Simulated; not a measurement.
# SnSe: Wannier-function calculation

- system: SnSe (Pnma, 8 atoms in the cell)
- method: DFT, PBE, plane waves, PAW, no spin polarisation

The structure derives from an entry of the Crystallography Open Database. The geometry comes from this level: r2scan-rvv10.

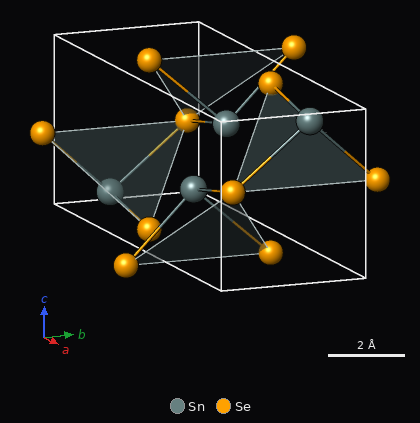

*The input geometry (polyhedral view of the cell of the calculation, seen slightly off an axis; polyhedra are completed across the faces of the cell).*

### Input
```yaml
crystal:
  lattice:
    - [11.57949627, 0.0, 0.0]
    - [0.0, 4.127146062, 0.0]
    - [0.0, 0.0, 4.5666931555]
  atoms:
    - { symbol: Sn, position: [0.1187874251, 0.25, 0.112935463] }
    - { symbol: Sn, position: [0.3812125749, 0.75, 0.612935463] }
    - { symbol: Sn, position: [0.6187874251, 0.25, 0.387064537] }
    - { symbol: Sn, position: [0.8812125749, 0.75, 0.887064537] }
    - { symbol: Se, position: [0.3531524639, 0.25, 0.0119862543] }
    - { symbol: Se, position: [0.1468475361, 0.75, 0.5119862543] }
    - { symbol: Se, position: [0.8531524639, 0.25, 0.4880137457] }
    - { symbol: Se, position: [0.6468475361, 0.75, 0.9880137457] }
kpoints:
  mp_grid: { grid: [2, 6, 4] }
  band_path:
    path:
      - [[0.0, 0.0, 0.0], [0.5, 1.888741345827e-34, 9.66553399541e-34], [0.5, 0.5, 2.377217449564e-33], [-1.164326557611e-50, 0.5, 1.410664050023e-33], [0.0, 0.0, 0.0], [-1.332139501875e-50, -1.085672992919e-49, 0.5], [0.5, 1.888741345827e-34, 0.5], [0.5, 0.5, 0.5], [-4.489143195195e-49, 0.5, 0.5], [-1.332139501875e-50, -1.085672992919e-49, 0.5]]
      - [[0.5, 1.888741345827e-34, 9.66553399541e-34], [0.5, 1.888741345827e-34, 0.5]]
      - [[-1.164326557611e-50, 0.5, 1.410664050023e-33], [-4.489143195195e-49, 0.5, 0.5]]
      - [[0.5, 0.5, 2.377217449564e-33], [0.5, 0.5, 0.5]]
    npoints: 10
hamiltonian:
  xc: pbe
scf:
  occupations: { method: fixed }
  n_extra_bands: 32
output:
  forces: false
  stress: false
  eigenvalues: true
  wannier:
    kmesh: [2, 4, 4]
    projections:
      - { species: Se, l: s, shell: 4 }
      - { species: Se, l: p, shell: 4 }
      - { species: Sn, l: s, shell: 5 }
      - { species: Sn, l: p, shell: 5 }
    minimise: true
    write_hr: true
    conv_tol: 1.0e-08
    max_iter: 1000
    disentanglement: { window: [-3.05, 18.0], frozen_window: [2.08, 10.97] }
```

### File wannier.win
```
! dft wannier90 interface
! projections by site (counted from 0) and shell: 4 4S, 5 4S, 6 4S, 7 4S, 4 4P, 5 4P, 6 4P, 7 4P, 0 5S, 1 5S, 2 5S, 3 5S, 0 5P, 1 5P, 2 5P, 3 5P
! states of the run's bands (counted from 1): 1-84
num_bands = 84
num_wann  = 32
num_iter  = 2000
conv_tol = 1e-8
conv_window = 5
dis_win_min = -3.05
dis_win_max = 18.0
dis_froz_min = 2.08
dis_froz_max = 10.97
dis_num_iter = 10000
guiding_centres = true
write_hr = true

begin unit_cell_cart
Ang
              11.57949627                      0.0                      0.0
                      0.0              4.127146062                      0.0
                      0.0                      0.0             4.5666931555
end unit_cell_cart

begin atoms_frac
Sn              0.1187874251                     0.25              0.112935463
Sn              0.3812125749                     0.75              0.612935463
Sn              0.6187874251                     0.25              0.387064537
Sn              0.8812125749                     0.75              0.887064537
Se              0.3531524639                     0.25             0.0119862543
Se              0.1468475361                     0.75             0.5119862543
Se              0.8531524639                     0.25             0.4880137457
Se              0.6468475361                     0.75             0.9880137457
end atoms_frac

mp_grid = 2 4 4
```

Machine: 4 threads of Arm Neoverse V1, 24 GiB of memory available, shared host.

Launched with:
```bash
dft run input.yaml --threads 4 --pin off --max-ram 5529MiB --backend cpu --events-out ev --progress --plain --runs-dir out
```

### What the program printed
```
scf.n_extra_bands = 32 over 60 filled bands (N_el = 120.0): the run solves 92 bands
Engine: dft, aarch64-unknown-linux-gnu
Pseudopotentials: kind: paw
Pseudopotential: Sn, paw, valence charge 14, recommended cutoff 420 eV (normal), Sn.paw
Pseudopotential: Se, paw, valence charge 16, recommended cutoff 420 eV (normal), Se.paw
Functional definition: PBE
  parameter kappa = 0.804
  parameter beta = 0.06672455060314922
  exchange = pbe_x(kappa = kappa, mu = beta*pi^2/3)
  correlation = pbe_c(beta = beta)
Crystal: 8 atoms, lattice volume = 218.244 Å³
Basis set: ecut = 420 eV, 4269 PW (Γ)
Bands: 92, of which v1, the nominal top of the filled ones, is band 60 counted from 1 (59 counted from 0)
Symmetry: 8 space group operations
Space group: Pnma (ITA 62), of the structure as read, at distance tolerance 6.0e-5 Å
k-points: 24 of 48
Non-local potential: Sn, projectors of the file, l = 0: 2, l = 1: 2, l = 2: 2, l = 3: 2
Non-local potential: Se, projectors of the file, l = 0: 2, l = 1: 2, l = 2: 3, l = 3: 1
PAW form: soft (Blöchl's): semilocal exchange-correlation on the pseudo side does not see the compensation charge
PAW one-centre angular grid: Sn, 590 points (default); XC on 64 Gauss nodes
PAW one-centre angular grid: Se, 590 points (default); XC on 64 Gauss nodes
Initial density: superposition of atomic densities (neutral atoms: chi_scale 0, normalization atom), corrected by the library's trained network
Initial wavefunctions: pseudopotential atomic-orbital guess
Functional: x = pbe(κ = 0.804, μ = 0.2195149727645171), c = pbe(β = 0.06672455060314922)
SCF iter   1: F=—  HF=-45976.597597 eV  |F-HF|=—  |Δ(HF+E_count)|=         —  Δρ=1.35e-3  dr2=5.53e-3  ethr=1.77e-3  ⟨swp⟩=5.0  Hψ=7099  notcnv=0  defer=706
preconditioner: auto → Resta (q_TF=auto, 2.469 Å⁻¹)  ε∞=2.2  [insulator: Δε(μ)=0.777 eV  Ē_g=20.873 eV  n_scr=56 (ndim 8)  ℏωp=22.5 eV  f_vac=0.002  ε∞_Penn≈2.2]
SCF iter   2: F=—  HF=-45976.594618 eV  |F-HF|=—  |Δ(HF+E_count)|=   2.98e-3  Δρ=6.30e-4  dr2=6.99e-4  ethr=4.61e-6  ⟨swp⟩=2.1  Hψ=3578  notcnv=0  defer=714
SCF iter   3: F=—  HF=-45976.594907 eV  |F-HF|=—  |Δ(HF+E_count)|=   2.89e-4  Δρ=2.84e-4  dr2=1.28e-4  ethr=5.83e-7  ⟨swp⟩=2.0  Hψ=2605  notcnv=0  defer=714
SCF iter   4: F=—  HF=-45976.595039 eV  |F-HF|=—  |Δ(HF+E_count)|=   1.32e-4  Δρ=7.11e-5  dr2=9.86e-6  ethr=1.06e-7  ⟨swp⟩=2.1  Hψ=2986  notcnv=0  defer=683
SCF iter   5: F=—  HF=-45976.595100 eV  |F-HF|=—  |Δ(HF+E_count)|=   6.05e-5  Δρ=1.87e-5  dr2=1.01e-6  ethr=8.22e-9  ⟨swp⟩=2.0  Hψ=3031  notcnv=0  defer=619
SCF iter   6: F=-45976.595100 eV  HF=-45976.595100 eV  |F-HF|=1.08e-7  |Δ(HF+E_count)|=   1.36e-7  Δρ=7.04e-6  dr2=7.98e-8  ethr=8.33e-11  ⟨swp⟩=13.5  Hψ=14705  notcnv=0
SCF 1 converged in 6 iterations: F = -45976.595100 eV  dr2 = 7.98e-8
  greatest PAW one-centre occupation: 1.000 electrons in one spin orbital (limit 2), on the Se atom at site 6 (counted from 0), in its partial waves of l = 2
```

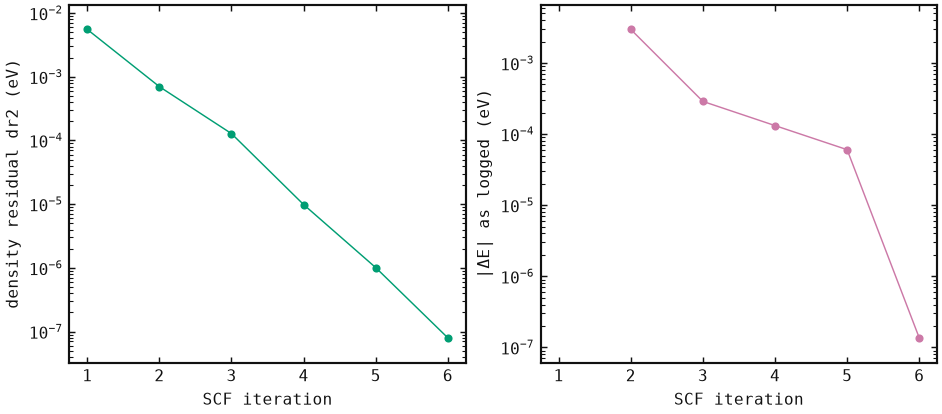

*Convergence of the self-consistent field: density residual dr2 and size of the energy change against the SCF iteration.*

The residual falls at every step.

```
NSCF: frozen V_eff on 124 k-points
NSCF: frozen V_eff on 20 k-points
the Wannier pass solved 20 of the 32 points of its mesh, and has the states at the others by symmetry: states obtained by the crystal's operations at points that were solved too leave a residual of 3.24e-13 eV (read by the count's bands and the next), within 1.67e-5 eV
NSCF: frozen V_eff on 20 k-points
the Wannier pass solved 20 of the 32 points of its mesh, and has the states at the others by symmetry: states obtained by the crystal's operations at points that were solved too leave a residual of 4.24e-13 eV (read by the count's bands and the next), within 1.67e-5 eV
SCF converged after 6 iterations
Free energy (F): -45976.595100 eV
Harris-Foulkes:  -45976.595100 eV  (|F-HF|=1.08e-7)
Internal energy: -45976.595100 eV  (E = F + TS)
E sigma→0 (E₀):  -45976.595100 eV
Fermi energy:    8.515349 eV
--- Per-component energies (eV) ---
  E_band       = -1913.871571
  E_kinetic    = 1216.815256
  E_local      = -13507.349092  (includes V_loc(G=0)·N_el)
  E_nonlocal   = -2513.905584
  E_hartree    = 7099.148405
  E_xc         = -1949.910975
  E_vxc        = -779.253703  (∫ρ·V_xc dr)
  E_paw        = -24180.186209  (= ΣΔE_a)
  E_vpaw       = -528.467716  (= ΣTr[D̂ρ^β])
  E_aug_tail   = -0.002349  (compensation charges beyond the density's cutoff)
  E_ewald      = -12141.204550
  E_smearing   = -0.000000  (= −TS)
  E_closure    = -0.000000  (closes the sum)
  Σ components = -45976.595100   (vs F -45976.595100, Δ=0.00e0)
--- Band table (eV; the first three rows and the last of 24) ---
  k-point 0: bands = ["-38.6698", "-38.6697", "-38.6697", "-38.6697", "-38.6682", "-38.6681", "-38.6680", "-38.6680", "-38.6419", "-38.6418", "-38.6418", "-38.6417", "-38.6382", "-38.6381", "-38.6381", "-38.6380", "-38.6300", "-38.6299", "-38.6297", "-38.6297", "-12.6254", "-12.6123", "-12.6094", "-12.6033", "-12.6030", "-12.5999", "-12.5982", "-12.5954", "-12.5859", "-12.5819", "-12.5809", "-12.5754", "-12.5696", "-12.5695", "-12.5479", "-12.5450", "-12.5397", "-12.5376", "-12.5357", "-12.5283", "-5.0374", "-4.7394", "-4.0061", "-3.5863", "1.4989", "2.4717", "3.1684", "3.7692", "3.9751", "5.3311", "5.4766", "5.5147", "5.6818", "5.9474", "6.5909", "6.8490", "7.1802", "7.6348", "7.9678", "8.3494", "9.4910", "11.4174", "11.5037", "11.5581", "11.8114", "12.1585", "12.4862", "13.2461", "13.3161", "13.5817", "14.0787", "14.6474", "14.8196", "14.9299", "15.2592", "15.7219", "15.8305", "16.6979", "17.0746", "17.2331", "17.3527", "17.3748", "17.5352", "17.7941", "18.2159", "18.3785", "18.8480", "19.0805", "19.2737", "19.5249", "19.5419", "19.8392"]
  k-point 1: bands = ["-38.6698", "-38.6697", "-38.6697", "-38.6697", "-38.6681", "-38.6681", "-38.6680", "-38.6680", "-38.6419", "-38.6418", "-38.6418", "-38.6417", "-38.6382", "-38.6381", "-38.6381", "-38.6380", "-38.6299", "-38.6299", "-38.6298", "-38.6297", "-12.6222", "-12.6107", "-12.6107", "-12.6051", "-12.6036", "-12.6027", "-12.5986", "-12.5965", "-12.5812", "-12.5812", "-12.5764", "-12.5758", "-12.5704", "-12.5676", "-12.5481", "-12.5435", "-12.5419", "-12.5388", "-12.5346", "-12.5294", "-4.8083", "-4.5272", "-4.0238", "-3.6785", "0.9218", "2.0452", "2.1134", "2.9902", "4.1497", "5.7217", "5.8582", "6.2515", "6.4096", "6.6638", "6.7475", "7.2146", "7.4151", "7.6232", "8.2361", "8.4631", "9.8596", "10.0437", "10.9017", "11.0955", "11.4244", "11.8590", "12.0820", "12.3794", "13.1193", "13.1451", "13.4578", "13.9563", "14.4385", "15.2065", "15.6404", "15.9139", "16.2445", "16.2891", "17.0851", "17.4899", "18.0346", "18.3477", "18.7918", "19.0966", "19.3241", "19.4733", "19.5652", "19.9943", "20.0759", "20.7591", "21.0670", "21.1065"]
  k-point 2: bands = ["-38.6697", "-38.6697", "-38.6697", "-38.6697", "-38.6681", "-38.6681", "-38.6680", "-38.6680", "-38.6418", "-38.6418", "-38.6417", "-38.6417", "-38.6382", "-38.6382", "-38.6381", "-38.6381", "-38.6299", "-38.6299", "-38.6298", "-38.6298", "-12.6155", "-12.6155", "-12.6069", "-12.6069", "-12.6061", "-12.6061", "-12.5985", "-12.5985", "-12.5789", "-12.5789", "-12.5735", "-12.5735", "-12.5685", "-12.5685", "-12.5459", "-12.5459", "-12.5410", "-12.5410", "-12.5320", "-12.5320", "-4.3085", "-4.3085", "-4.0450", "-4.0450", "0.8544", "0.8544", "2.0894", "2.0894", "5.1197", "5.1197", "6.5956", "6.5956", "6.8965", "6.8965", "7.2945", "7.2945", "7.8131", "7.8131", "8.5153", "8.5153", "10.0048", "10.0048", "10.4891", "10.4891", "10.6966", "10.6966", "11.3672", "11.3672", "12.1188", "12.1188", "14.4079", "14.4079", "16.0918", "16.0918", "16.5181", "16.5181", "16.9188", "16.9188", "17.5084", "17.5084", "18.1852", "18.1852", "18.5354", "18.5354", "19.1263", "19.1263", "20.0419", "20.0419", "20.4254", "20.4254", "20.7224", "20.7224"]
  k-point 23: bands = ["-38.6698", "-38.6698", "-38.6698", "-38.6698", "-38.6679", "-38.6679", "-38.6679", "-38.6679", "-38.6418", "-38.6418", "-38.6418", "-38.6418", "-38.6381", "-38.6381", "-38.6381", "-38.6381", "-38.6298", "-38.6298", "-38.6298", "-38.6298", "-12.6225", "-12.6225", "-12.6225", "-12.6225", "-12.5928", "-12.5928", "-12.5928", "-12.5928", "-12.5793", "-12.5793", "-12.5793", "-12.5793", "-12.5563", "-12.5563", "-12.5563", "-12.5563", "-12.5321", "-12.5321", "-12.5321", "-12.5321", "-3.7681", "-3.7681", "-3.7681", "-3.7681", "1.9223", "1.9223", "1.9223", "1.9223", "4.2901", "4.2901", "4.2901", "4.2901", "5.0598", "5.0598", "5.0598", "5.0598", "7.2378", "7.2378", "7.2378", "7.2378", "11.1592", "11.1592", "11.1592", "11.1592", "13.2632", "13.2632", "13.2632", "13.2632", "15.1777", "15.1777", "15.1777", "15.1777", "15.6766", "15.6766", "15.6766", "15.6766", "18.0947", "18.0947", "18.0947", "18.0947", "19.1590", "19.1590", "19.1590", "19.1590", "20.6708", "20.6708", "20.6708", "20.6708", "21.3096", "21.3096", "21.3096", "21.3096"]
Wannier search: line search 1 of at most 1000: gauge-dependent spread (as the search counts it) 136.1353676 Å², largest recent change 4.1e1 Å² and fall left 2.2e2 Å² against conv_tol 1.0e-8 Å², 0 stops escaped
Wannier search: line search 100 of at most 1000: gauge-dependent spread (as the search counts it) 32.0206166 Å², largest recent change 3.8e-2 Å² and fall left 1.6e-1 Å² against conv_tol 1.0e-8 Å², 0 stops escaped
Wannier search: line search 200 of at most 1000: gauge-dependent spread (as the search counts it) 30.7717384 Å², largest recent change 5.2e-3 Å² and fall left 1.4e-1 Å² against conv_tol 1.0e-8 Å², 0 stops escaped
Wannier search: line search 300 of at most 1000: gauge-dependent spread (as the search counts it) 30.6950236 Å², largest recent change 1.4e-6 Å² and fall left 1.9e-5 Å² against conv_tol 1.0e-8 Å², 0 stops escaped
Wannier search: line search 400 of at most 1000: gauge-dependent spread (as the search counts it) 30.6948763 Å², largest recent change 5.9e-6 Å² and fall left 7.4e-5 Å² against conv_tol 1.0e-8 Å², 0 stops escaped
Wannier search: line search 500 of at most 1000: gauge-dependent spread (as the search counts it) 30.6946895 Å², largest recent change 3.6e-8 Å² and fall left 7.2e-7 Å² against conv_tol 1.0e-8 Å², 0 stops escaped
WARN: [file] 64 periodic images of 64 elements of H(R) lie 4.88e-4 to 1.95e-3 Å beyond their element's nearest image, near the 9.77e-4 Å window within which an element is shared among its images; whether they share it moves the interpolated H(k) by 7.9e-2 eV (Frobenius norm, root mean square over the Brillouin zone); at the model's own mesh points H(k) does not change
```

### File wannier.spreads.toml
```
omega_i_ang2 = 79.38859838509143
omega_d_ang2 = 2.6957722785619525
omega_od_ang2 = 28.004610403502078
omega_total_ang2 = 110.08898106715546
least_projectability = 1.63830031624463e-7
b_vectors_match_mmn = true
n_iter = 547
converged = true
rejected_fitted_steps = 61
dis_converged = true
dis_n_iter = 1181
dis_n_moved = 0
dis_level_miss = 0.002905315706813472

[discontinuity]
vanishing_overlap_count = 4
max_spread_excess_ang2 = 0.0056933506184009275

[[wannier]]
r = [9.874564130285869, 1.0914603247997643, 2.1847558211833817]
spread = 1.8684911324101137

[[wannier]]
r = [4.085043649946774, 1.0913865971887042, 0.09856504506064993]
spread = 1.8685108265818329

[[wannier]]
r = [1.6895628516765449, 3.0760581774403253, 2.3932196309040075]
spread = 1.8875502877563655

[[wannier]]
r = [7.479324591380606, 3.0759455914840403, 4.456811088481235]
spread = 1.8876131370392244

[[wannier]]
r = [9.887793771138076, 0.9802047121583808, 2.1742992862173054]
spread = 1.8982132637618747

[[wannier]]
r = [4.098092761611085, 0.9802648728076339, 0.10903960779919152]
spread = 1.8982608335271145

[[wannier]]
r = [1.727216645462375, 3.116627491396263, 2.3828118344481246]
spread = 1.9058349290915153

[[wannier]]
r = [7.517068936747736, 3.1167429769627755, 4.467232644685991]
spread = 1.9060750748832191

[[wannier]]
r = [7.397398661681509, 3.0923616180649174, 4.531009496973752]
spread = 2.020744811363272

[[wannier]]
r = [1.6076652075155264, 3.092343636228783, 2.319101365043226]
spread = 2.020782461917989

[[wannier]]
r = [4.177196767783064, 1.0452234621172671, 0.03672735542007566]
spread = 2.054891053883324

[[wannier]]
r = [9.966943888219864, 1.0452025722915703, 2.2466989860978863]
spread = 2.054990213209379

[[wannier]]
r = [4.2954985353506485, 3.754286816111783, 2.394938153470441]
spread = 2.5259660612331345

[[wannier]]
r = [10.084504429408316, 3.754619146435575, 4.454858630836771]
spread = 2.5259818702289465

[[wannier]]
r = [4.2350536311197295, 2.459395485062205, 2.378034699724341]
spread = 2.549862616650394

[[wannier]]
r = [10.024311124975691, 2.4591598642751364, 4.471849068409824]
spread = 2.550303462301528

[[wannier]]
r = [0.6729337288870043, 1.048365367029519, 0.8084349195704699]
spread = 2.646971221326984

[[wannier]]
r = [6.462668674647983, 1.0483913682261208, 1.4749077505539872]
spread = 2.64725029890554

[[wannier]]
r = [5.097442606934938, 3.060394679461179, 3.0623727666199305]
spread = 2.6914306459168458

[[wannier]]
r = [10.88732973227624, 3.0604493742213634, 3.7879233825217327]
spread = 2.691593280755882

[[wannier]]
r = [1.610209281958818, 0.33451825082583925, 0.1432267355106745]
spread = 2.7066956531048416

[[wannier]]
r = [7.400106317335799, 0.33441770002154025, 2.1399577001279297]
spread = 2.707528014432178

[[wannier]]
r = [1.6071254696528783, 1.705605416842906, 0.12189942465163324]
spread = 2.739649201048781

[[wannier]]
r = [7.397177905110257, 1.7057381204973998, 2.1613178277695333]
spread = 2.7403990655103883

[[wannier]]
r = [3.8634359483200837, 3.106029321300386, 3.3360352501453185]
spread = 2.9034925177913564

[[wannier]]
r = [9.653172144085579, 3.105988385648477, 3.513632754831258]
spread = 2.9039268475928424

[[wannier]]
r = [2.011785307195056, 1.034324809685218, 1.0960119043112178]
spread = 3.220711399391308

[[wannier]]
r = [7.801643422551668, 1.0343056195388682, 1.1871634047664315]
spread = 3.22158643990317

[[wannier]]
r = [6.97466196016994, 0.9837146079644307, 3.305258753025566]
spread = 10.03570895174343

[[wannier]]
r = [1.1855756863495774, 0.9832794940012233, -1.021323009487883]
spread = 10.048965093566498

[[wannier]]
r = [9.727649587013124, 3.4215559206440536, 6.068368388309974]
spread = 11.377446990443701

[[wannier]]
r = [3.93554537397097, 3.4228855003401653, 0.780756800810108]
spread = 11.381553409881413

[[curvature_check]]
after_line_search = 547
omega_tilde_before_ang2 = 30.69468933144563
krylov_steps = 90
lowest_ritz_value_ang2 = 0.000886440469430948
residual_ang2 = 1.1739298401217384e-11
settled = true
outcome = "no-negative-curvature"
```

### Key numbers

```json
{"quantity": "outcome", "value": "converged"}
{"quantity": "space group (tolerance 0.01 Å)", "value": "Pnma (62)"}
{"quantity": "electrons treated", "value": "120"}
{"quantity": "free energy", "value": "−45976.5951 eV"}
{"quantity": "total spread of the Wannier functions", "value": "110.089 Å²"}
{"quantity": "Fermi energy", "value": "8.515 eV"}
{"quantity": "gap on the k-point mesh", "value": "0.78 eV"}
{"quantity": "wall time", "value": "76 s (CPU time 4.9 min)"}
{"quantity": "peak memory", "value": "1.4 GiB"}
```

Settings chosen away from the usual ones: windows.
